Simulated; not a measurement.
**The (100) face of CsCl-type HfRu (6-atom slab): surface electronic structure**

How far below the vacuum do the levels of the (100) face of CsCl-type HfRu (6-atom slab) lie, and where along the normal do they sit? Spin–orbit coupling is left out of the bands unless a step names it.

Calculated with an electronic-structure code; DFT, PBEsol, plane-wave PAW, default files, scalar-relativistic, in the first sound run; inputs show where later runs differ.

### 1. The structure

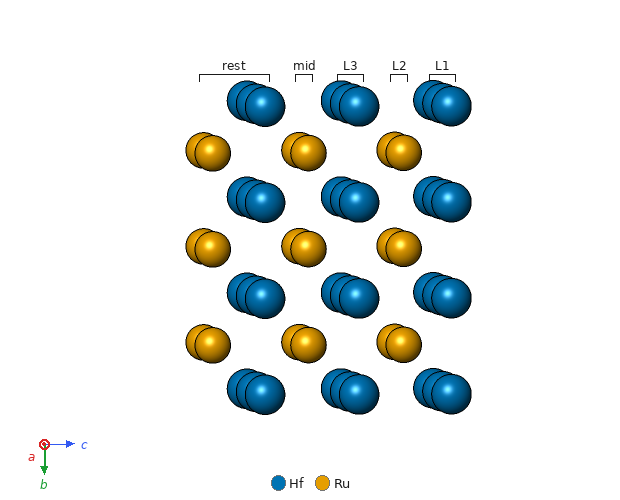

Start, viewed from the side, with the c axis across the page; hafnium blue, ruthenium orange. 2×3×1 cells are drawn. Some periodic images of atoms are drawn too.

The cell holds 6 atoms: 3 Hf and 3 Ru. Cell: a = 3.233 Å, b = 3.233 Å, c = 22.082 Å, α = 90.0°, β = 90.0°, γ = 90.0°. It derives from HfRu. How the cell was made: stoichiometric; faces unlike. Regions: L1, 1 atom (1 Hf); L2, 1 atom (1 Ru); L3, 1 atom (1 Hf); mid, 1 atom (1 Ru); rest, 2 atoms (1 Hf and 1 Ru). Vacuum lies along c.

### 2. Bands by layer

This is the main run. States are solved along the surface zone's path and weighed by where they lie along the normal, since photoemission sees the top layers.

File input.yaml:

```yaml
crystal:
  lattice:
    - [3.233, 0.0, 0.0]
    - [0.0, 3.233, 0.0]
    - [0.0, 0.0, 22.0825]
  atoms:
    - { symbol: Hf, position: [1.0, 1.0, 0.6755841983] }
    - { symbol: Ru, position: [0.5, 0.5, 0.6093437895] }
    - { symbol: Hf, position: [1.0, 1.0, 0.5341884976] }
    - { symbol: Ru, position: [0.5, 0.5, 0.4635913495] }
    - { symbol: Hf, position: [1.0, 1.0, 0.390195856] }
    - { symbol: Ru, position: [0.5, 0.5, 0.316993094] }
kpoints:
  mp_grid: { grid: [12, 12, 1] }
scf:
  occupations: { method: fermi_dirac, width: 0.05 }
  n_extra_bands: 8
hamiltonian:
  xc: pbesol
  pseudopotentials: { kind: paw }
output:
  forces: true
  write_potential: true
  volumetric_format: []
  dos:
    projected: true
    de: 0.05
    e_range: [-30, 12]
    method: { smearing: { sigma: 0.15, scheme: gaussian } }
  eigenstates:
    kpoints:
      - [0.5, 0.5, 0.0]
      - [0.475, 0.475, 0.0]
      - [0.45, 0.45, 0.0]
      - [0.425, 0.425, 0.0]
      - [0.4, 0.4, 0.0]
      - [0.375, 0.375, 0.0]
      # [... 40 more points ...]
      - [0.5, 0.42857143, 0.0]
      - [0.5, 0.46428571, 0.0]
    e_range: [-8.0, 4.0]
    unfold:
      supercell_matrix: [[1, 0, 0], [0, 1, 0], [0, 0, 1]]
      layers:
        axis: 3
        edges: [0.135854, 0.426893, 0.426993, 0.571666, 0.571766, 0.856723]
efield:
  axis: 3
  dipole_correction: true
```

On the command line:

```console
$ dft run input.yaml --threads 8 --pin off --max-ram 20480MiB --backend cpu --events-out ev --progress --plain --runs-dir out
```

Numbers of over 12 decimals in the logs are rounded to 6 here.

What it wrote:

```text
scf.n_extra_bands = 8 over 63 filled bands (N_el = 126.0): the run solves 71 bands
Engine: dft, x86_64-unknown-linux-gnu
Pseudopotentials: kind: paw
Pseudopotential: Hf, paw, valence charge 26, recommended cutoff 420 eV (normal), Hf.paw
Pseudopotential: Ru, paw, valence charge 16, recommended cutoff 420 eV (normal), Ru.paw
Functional definition: PBEsol
  exchange = pbesol_x
  correlation = pbesol_c
Crystal: 6 atoms, lattice volume = 230.813 Å³
Basis set: ecut = 420 eV, 4513 PW (Γ), exchange–correlation on 48×48×300 points (8 copies of the dense FFT grid, shifted against one another)
Bands: 71, of which v1, the nominal top of the filled ones, is band 63 counted from 1 (62 counted from 0)
Symmetry: 8 space group operations
Space group: P4mm (ITA 99), of the structure as read, at distance tolerance 6.1e-5 Å
k-points: 28 of 144
Non-local potential: Hf, projectors of the file, l = 0: 3, l = 1: 2, l = 2: 2, l = 3: 3
Non-local potential: Ru, projectors of the file, l = 0: 3, l = 1: 2, l = 2: 2, l = 3: 1
PAW form: soft (Blöchl's): semilocal exchange-correlation on the pseudo side does not see the compensation charge
PAW frozen core: Hf, regenerated for the run's functional, and the local potential with it (the file was generated under x = pbe(κ = 0.804, μ = 0.219515), c = pbe(β = 0.066725))
PAW frozen core: Ru, regenerated for the run's functional, and the local potential with it (the file was generated under x = pbe(κ = 0.804, μ = 0.219515), c = pbe(β = 0.066725))
PAW one-centre angular grid: Hf, 590 points (default); XC on 64 Gauss nodes
PAW one-centre angular grid: Ru, 590 points (default); XC on 64 Gauss nodes
Initial density: superposition of atomic densities (neutral atoms: chi_scale 0, normalization atom), corrected by the library's trained network
Initial wavefunctions: pseudopotential atomic-orbital guess
Functional: x = pbesol(κ = 0.804, μ = 0.123457), c = pbesol(β = 0.046)
SCF iter   1: F=—  HF=-64243.642334 eV  |F-HF|=—  |Δ(HF+E_count)|=         —  Δρ=1.65e-2  dr2=5.51e0  ethr=1.77e-3  p=0.034 e·Å  D=2.63e-2 V/Å  ΔV_dip=-0.58 eV  dr2_dipole=3.60e0  V_vac-E_F(+/−)=3.92/4.50 eV  ⟨swp⟩=6.1  Hψ=6623  notcnv=0
efield: sawtooth ramp at fractional position 0.9463 (placed from the atoms, in the widest stretch of the axis that holds none; the zero of the levels goes with the place), width 0.1000; the density the first Hamiltonian is built on has a dipole p = 0.034 e·Å; the dipole correction subtracts the counter field D = 2.63e-2 V/Å, which shifts the + side's vacuum level by -0.58 eV against the − side's; the planar-averaged density in the ramp window peaks in size at 1.1e-4 e/Å³
preconditioner: auto → LDOS  [metal: Δε(μ)=0.004 eV  Ē_g=13.246 eV  σ=0.050 eV  W_gap=0.02  n_scr=60 (ndim 8)  ℏωp=23.9 eV  f_vac=0.499  D(μ)=5.56/eV (n_scr^D=34)  β→1.0]
SCF iter   2: F=—  HF=-64243.844194 eV  |F-HF|=—  |Δ(HF+E_count)|=   2.02e-1  Δρ=2.43e-2  dr2=3.03e0  ethr=1.77e-3  p=-0.005 e·Å  D=-4.04e-3 V/Å  ΔV_dip=0.09 eV  dr2_dipole=1.47e-3  V_vac-E_F(+/−)=4.05/3.96 eV  ⟨swp⟩=2.1  Hψ=3075  notcnv=0  defer=1
SCF iter   3: F=—  HF=-64243.581488 eV  |F-HF|=—  |Δ(HF+E_count)|=   2.63e-1  Δρ=1.10e-2  dr2=7.00e-1  ethr=1.77e-3  p=0.000 e·Å  D=1.65e-4 V/Å  ΔV_dip=-0.00 eV  dr2_dipole=1.04e-2  V_vac-E_F(+/−)=4.07/4.07 eV  ⟨swp⟩=2.0  Hψ=2527  notcnv=0  defer=1
SCF iter   4: F=—  HF=-64243.508679 eV  |F-HF|=—  |Δ(HF+E_count)|=   7.28e-2  Δρ=1.87e-3  dr2=2.21e-2  ethr=5.56e-4  p=-0.000 e·Å  D=-1.09e-4 V/Å  ΔV_dip=0.00 eV  dr2_dipole=2.12e-3  V_vac-E_F(+/−)=4.10/4.10 eV  ⟨swp⟩=2.6  Hψ=2705  notcnv=0  defer=1
SCF iter   5: F=—  HF=-64243.504625 eV  |F-HF|=—  |Δ(HF+E_count)|=   4.05e-3  Δρ=8.20e-4  dr2=3.46e-3  ethr=1.75e-5  p=-0.000 e·Å  D=-1.99e-5 V/Å  ΔV_dip=0.00 eV  dr2_dipole=2.73e-4  V_vac-E_F(+/−)=4.11/4.12 eV  ⟨swp⟩=2.0  Hψ=3480  notcnv=0  defer=1
SCF iter   6: F=—  HF=-64243.504769 eV  |F-HF|=—  |Δ(HF+E_count)|=   1.45e-4  Δρ=3.29e-4  dr2=6.82e-4  ethr=2.75e-6  p=-0.001 e·Å  D=-4.64e-4 V/Å  ΔV_dip=0.01 eV  dr2_dipole=1.03e-7  V_vac-E_F(+/−)=4.12/4.11 eV  ⟨swp⟩=2.0  Hψ=3488  notcnv=0  defer=1
SCF iter   7: F=—  HF=-64243.504760 eV  |F-HF|=—  |Δ(HF+E_count)|=   9.25e-6  Δρ=1.62e-4  dr2=1.83e-4  ethr=5.41e-7  p=-0.001 e·Å  D=-4.50e-4 V/Å  ΔV_dip=0.01 eV  dr2_dipole=1.21e-6  V_vac-E_F(+/−)=4.13/4.12 eV  ⟨swp⟩=2.4  Hψ=2503  notcnv=0  defer=1
SCF iter   8: F=—  HF=-64243.504741 eV  |F-HF|=—  |Δ(HF+E_count)|=   1.93e-5  Δρ=5.06e-5  dr2=1.47e-5  ethr=1.45e-7  p=-0.001 e·Å  D=-4.65e-4 V/Å  ΔV_dip=0.01 eV  dr2_dipole=4.76e-8  V_vac-E_F(+/−)=4.13/4.12 eV  ⟨swp⟩=2.9  Hψ=2653  notcnv=0  defer=1
SCF iter   9: F=—  HF=-64243.504750 eV  |F-HF|=—  |Δ(HF+E_count)|=   9.30e-6  Δρ=1.98e-5  dr2=2.54e-6  ethr=1.17e-8  p=-0.001 e·Å  D=-4.76e-4 V/Å  ΔV_dip=0.01 eV  dr2_dipole=3.41e-7  V_vac-E_F(+/−)=4.13/4.12 eV  ⟨swp⟩=2.7  Hψ=2752  notcnv=0  defer=1
SCF iter  10: F=—  HF=-64243.504751 eV  |F-HF|=—  |Δ(HF+E_count)|=   9.22e-7  Δρ=8.08e-6  dr2=3.18e-7  ethr=2.02e-9  p=-0.001 e·Å  D=-5.10e-4 V/Å  ΔV_dip=0.01 eV  dr2_dipole=4.05e-8  V_vac-E_F(+/−)=4.13/4.12 eV  ⟨swp⟩=2.1  Hψ=3024  notcnv=0  defer=1
SCF iter  11: F=-64243.504751 eV  HF=-64243.504751 eV  |F-HF|=2.92e-9  |Δ(HF+E_count)|=   3.40e-7  Δρ=3.55e-6  dr2=6.39e-8  ethr=7.94e-11  p=-0.001 e·Å  D=-5.40e-4 V/Å  ΔV_dip=0.01 eV  dr2_dipole=1.54e-8  V_vac-E_F(+/−)=4.13/4.12 eV  ⟨swp⟩=12.8  Hψ=17699  notcnv=0
WARN: efield: at this solve's end the planar-averaged density reaches 3.56e-5 e/Å³ inside the ramp window [0.9010, 0.0916] (bound 1e-5 e/Å³); the window's nearer edge stands 4.98 Å from this solve's nearest atom along the axis. Its work functions, free energy, forces, stress, dipole, levels and responses can be off, and this figure does not tell by how much. A short vacuum, a low `basis.ecutwfc` or `basis.ecutrho_ratio` and negative occupations (`scf.occupations.method`) can put density there. See the manual's quickstart, § The vacuum guard
SCF 1 converged in 11 iterations: F = -64243.504751 eV  dr2 = 6.39e-8
  greatest PAW one-centre occupation: 1.000 electrons in one spin orbital (limit 2), on the Ru atom at site 5 (counted from 0), in its partial waves of l = 0
NSCF: frozen V_eff on 48 k-points
efield: sawtooth ramp at fractional position 0.9463 (kept from the solve that this one continues, or follows in the run), width 0.1000; the density the first Hamiltonian is built on has a dipole p = -0.001 e·Å; the dipole correction subtracts the counter field D = -5.40e-4 V/Å, which shifts the + side's vacuum level by +0.01 eV against the − side's; the planar-averaged density in the ramp window peaks in size at 3.6e-5 e/Å³
WARN: The output density's exchange-correlation potential varies sharply where the density is thin. Do not read a vacuum level from v_tot or v_xc, or from such a field of the output density. On a cell that repeats whose density bears no net charge and no dipole along the vacuum's axis use v_es (v_loc + v_h of the components); under efield.dipole_correction with no amplitude use v_es + v_field, which holds any externa [...]
SCF converged after 11 iterations
Free energy (F): -64243.504751 eV
Harris-Foulkes:  -64243.504751 eV  (|F-HF|=2.92e-9)
Internal energy: -64243.474523 eV  (E = F + TS)
E sigma→0 (E₀):  -64243.489637 eV
Entropy (-TS):   -0.030228 eV (-5.038 meV/atom)
Fermi energy:    7.695972 eV
Dipole field:    D = -0.000695 V/Å  (p = -0.000887 e·Å, saw-weighted, corrected)
Work function:   Φ+ = 4.1347 eV   Φ− = 4.1202 eV
Levels:          The Fermi level and band energies are counted from a zero that moves with the ramp; work functions are not
Vacuum region:   at the solve's end the planar-averaged density reaches 3.56e-5 e/Å³ inside the ramp window [0.9010, 0.0916] (bound 1e-5 e/Å³)
--- Per-component energies (eV) ---
  E_band       = -1741.148538
  E_kinetic    = 2818.901220
  E_local      = -184326.317845  (includes V_loc(G=0)·N_el)
  E_nonlocal   = -2674.737372
  E_hartree    = 90185.028958
  E_xc         = -1459.396411
  E_vxc        = -1510.704660  (∫ρ·V_xc dr)
  E_paw        = -30624.802118  (= ΣΔE_a)
  E_vpaw       = 3581.568896  (= ΣTr[D̂ρ^β])
  E_aug_tail   = -0.000579  (compensation charges beyond the density's cutoff)
  E_efield     = 0.000000  (sawtooth field / dipole correction)
  E_vefield    = 0.020051  (∫n·V_field dr)
  E_ewald      = 61833.336462
  E_core_change = 4.513163  (= ΣΔE_core)
  E_smearing   = -0.030228  (= −TS)
  E_closure    = 0.000000  (closes the sum)
  Σ components = -64243.504751   (vs F -64243.504751, Δ=0.00e0)
--- Forces (eV/Å), atoms counted from 1 ---
  atom   1  Hf     0.00000000     0.00000000    -0.00845783
  atom   2  Ru     0.00000000     0.00000000     0.04339754
  atom   3  Hf    -0.00000000     0.00000000    -0.03162677
  atom   4  Ru    -0.00000000     0.00000000     0.01812973
  atom   5  Hf     0.00000000     0.00000000    -2.45241786
  atom   6  Ru     0.00000000     0.00000000     2.43085861
  max |Σ_I F_I| component: 1.17e-4 eV/Å
--- Band table (eV; the first three rows and the last of 28) ---
  k-point 0: bands = [... 59 lower, 6.4601, 7.1031, 7.2421, 7.2421, 7.5423, 7.7017, 7.8712, 8.4623, ... 4 higher]
  k-point 1: bands = [... 59 lower, 6.3473, 7.0973, 7.2644, 7.3273, 7.5466, 7.7684, 7.8631, 8.5773, ... 4 higher]
  k-point 2: bands = [... 59 lower, 6.1580, 6.8834, 7.2758, 7.4415, 7.5560, 7.9019, 8.1371, 8.8758, ... 4 higher]
  k-point 27: bands = [... 59 lower, 7.4558, 7.6191, 7.6191, 7.7951, 7.9257, 8.2337, 8.6999, 8.8343, ... 4 higher]
```

Wall time 9 s (8 threads of INTEL XEON PLATINUM 8581C at 2.30GHz (Emerald Rapids), shared host); peak memory 1.5 GiB; 68 s of CPU time.

The column dr2 measures how far the density is from self-consistency, as an energy; F and HF (Harris–Foulkes) agree once it is small.

Numbers from this step:

- free energy: -64243.5048 eV
- energy at zero smearing: -64243.4896 eV
- smearing term TS: 0.03023 eV
- Fermi energy: 7.696 eV
- symmetry operations: 8
- zero of energy: Fermi level
- share of occupied states in no projected shell: 0.0058 of the occupied states in the window
- DOS at the Fermi level: 4.047 states/eV/cell
- work function, upper face: 4.132 eV
- work function, lower face: 4.121 eV

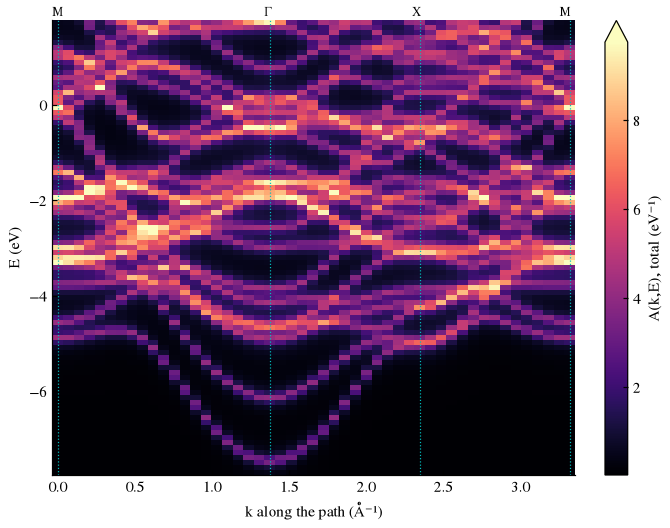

A(k,E), total over k along the path and E. Zero: Fermi level.

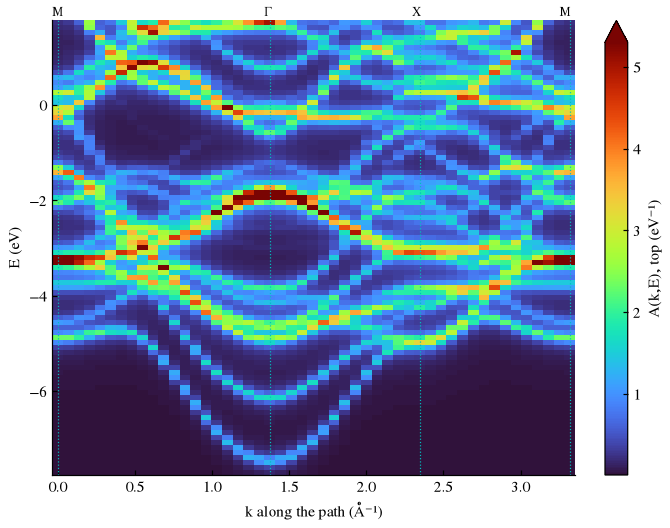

A(k,E), top over k along the path and E. Zero: Fermi level.

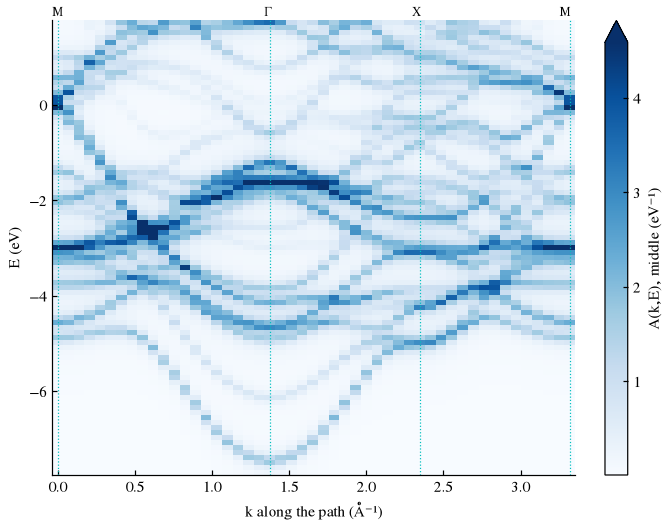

A(k,E), middle over k along the path and E. Zero: Fermi level.

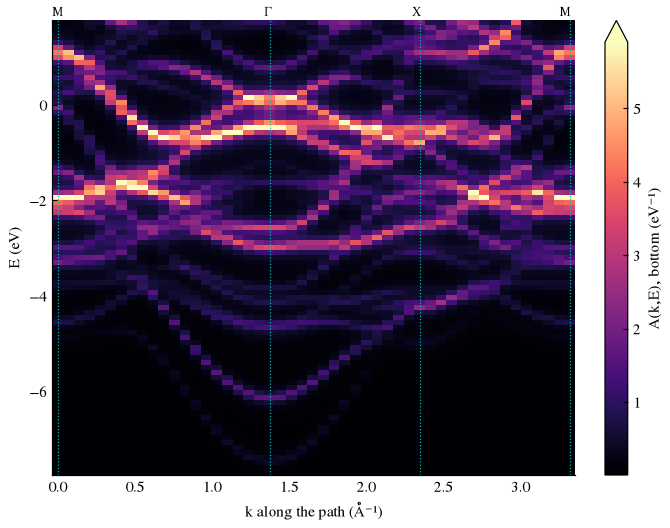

A(k,E), bottom over k along the path and E. Zero: Fermi level.

Peaks of A(k,E) at the labelled points: for each region the eleven nearest the zero at most, each over 6 % of that point's highest, and the highest may be left out; weight and spread sum the levels within three half widths or 0.3 eV, so near peaks share levels. Peaks of the spectral function, the first 40 of 120 rows:

```
point  weight on  E (eV)  A (1/eV)  weight near the peak  rms spread of levels (eV)
    M      total    -2.2     5.684                     4                      0.105
    M      total   -1.96     10.67                     4                      0.105
    M      total   -1.38     8.248                     2                          0
    M      total   -0.22     6.169                     3                      0.077
    M      total   -0.08     9.844                     4                       0.12
    M      total     0.1     6.895                     4                      0.129
    M      total    0.22     6.169                     4                      0.129
    M      total    0.54     4.776                     1                          0
    M      total    1.02     5.389                     2                      0.067
    M      total    1.12      5.33                     2                      0.067
    M        top   -4.54     1.113                 0.237                          0
    M        top   -3.76     1.753                 0.384                          0
    M        top   -3.26     7.903                 2.059                      0.052
    M        top   -2.02     2.333                 0.646                      0.042
    M        top   -1.38     4.208                 1.046                          0
    M        top   -0.24     4.455                 1.511                      0.078
    M        top    -0.1     3.089                 1.514                      0.079
    M        top    0.22     2.854                 1.165                      0.152
    M        top    0.54      1.31                 0.262                          0
    M     middle   -3.76     2.103                 0.492                          0
    M     middle   -3.26     2.575                 2.095                      0.113
    M     middle      -3     6.573                 2.095                      0.113
    M     middle   -2.02     2.071                 0.712                      0.086
    M     middle   -1.38     1.957                 0.472                          0
    M     middle   -0.08     4.564                 1.952                       0.09
    M     middle     0.1     4.886                 2.146                      0.105
    M     middle    0.54     2.362                 0.522                          0
    M     middle       1     1.218                 0.273                      0.005
    M     bottom   -3.28     2.235                 0.843                      0.136
    M     bottom      -3     1.531                 0.843                      0.136
    M     bottom    -2.2      4.21                 2.642                      0.119
    M     bottom   -1.96     6.987                 2.642                      0.119
    M     bottom   -1.38      2.08                 0.481                          0
    M     bottom   -0.08     2.191                 0.533                      0.026
    M     bottom    0.22     0.896                 0.687                      0.129
    M     bottom    0.54     1.102                 0.215                          0
    M     bottom    1.02     4.076                 1.723                      0.066
    M     bottom    1.14     4.765                 1.723                      0.066
    Γ      total    -1.9     9.747                     5                      0.132
    Γ      total    -1.8     7.952                     5                      0.132
```

The DOS has structure finer than the step of the table below, so its rows give means over 2 eV, whole bins alone (the curve runs from -30.0 to 1.43 eV). Peaks (eV: height): total -12.5: 46.9, -11.8: 51.1, -11.5: 50.2, -1.9: 10.8; Hf 4f -12.5: 46.9, -11.8: 51.0, -11.5: 50.1; Ru 4d -3.8: 5.01, -3.0: 7.32, -1.9: 7.55, -0.7: 6.66; Hf 5d -3.9: 2.20, -3.0: 2.64, -0.2: 2.43, 0.8: 3.80; Hf 6s -4.6: 1.11, -3.9: 0.786, -1.6: 0.481, 1.1: 0.382.

* holds the states left over by the projection beside any projected weight of its own, shared among the starred shells. The DOS by E, zero at the Fermi level; means over each step; 7 of 9 lines; values in states/eV/cell:

| E (eV) | total | Hf 4f | Ru 4d | Hf 5d | Hf 6s | Ru 5s | Hf 6p* |
| --- | --- | --- | --- | --- | --- | --- | --- |
| -14 | 0 | 0 | 0 | 0 | 0 | 0 | 0 |
| -12 | 21.0 | 21.0 | 0.0130 | 0.00387 | 8.4e-4 | 0.00134 | 5.4e-4 |
| -10 | 0.00118 | 0.00118 | 0 | 0 | 0 | 0 | 0 |
| -8 | 0.0666 | 0 | 2.7e-4 | 3.1e-4 | 0.0344 | 0.0308 | 6.8e-4 |
| -6 | 0.771 | 2.0e-4 | 0.0920 | 0.0769 | 0.320 | 0.263 | 0.0138 |
| -4 | 5.88 | 0.00561 | 3.32 | 1.58 | 0.552 | 0.339 | 0.0575 |
| -2 | 8.29 | 0.00729 | 5.61 | 1.91 | 0.236 | 0.336 | 0.111 |
| 0 | 5.98 | 0.00263 | 3.30 | 1.95 | 0.226 | 0.303 | 0.103 |

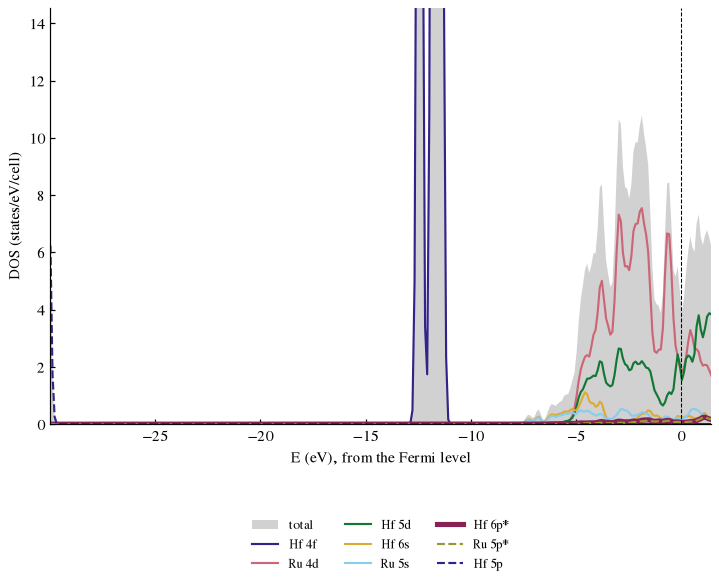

DOS against E. The peaks of deep states run off the scale.

Sums over each group's atoms; a table of it gives point samples, which can step over narrow peaks. Table of DOS of the group by E, zero at the Fermi level; 7 of 18 lines; values in states/eV:

```
E (eV)  layer 1: Hf 4f  other layers: Hf 4f  layer 3: Hf 4f  other layers: Ru 4d  layer 2: Ru 4d  middle: Ru 4d  layer 1: Hf 5d
 -15.0               0                    0               0                    0               0              0               0
 -12.5            34.4                    0         0.00445                    0          0.0160         1.6e-5         0.00376
 -10.0               0                    0               0                    0               0              0               0
  -7.5               0                    0               0               4.8e-5          2.0e-4         5.2e-5          9.5e-5
  -5.0          7.7e-4               4.0e-4          4.6e-4               0.0260           0.587          0.332           0.156
  -2.5         0.00188              0.00223         0.00353                 1.29            2.07           2.20           0.484
   0.0          5.3e-4               6.8e-4          6.7e-4                 1.11           0.589          0.309            1.46
```

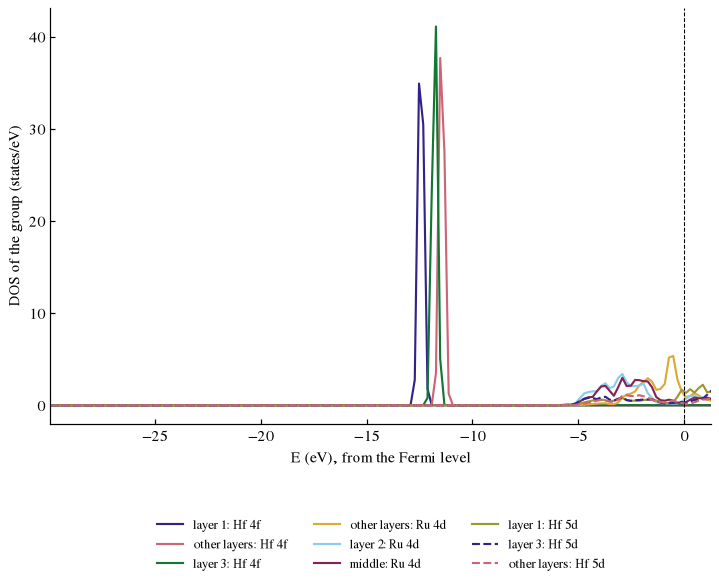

DOS of the group, plotted against E.

[end of part 1 of 2]

[Logs are printed without paths, hosts, clocks, repeated set-up lines and the standing remarks that a program may print on its own settings, such as how far it seeks lower states.]

[Hosts, paths, dates, database ids (printed as entryN), source tags and the programs' standing remarks are cut or masked in the printed files.]

[Maps of the electrostatic potential energy from the program leave out the sawtooth potential of an applied field or a dipole correction, so their vacuum need not be flat; work functions include it.]
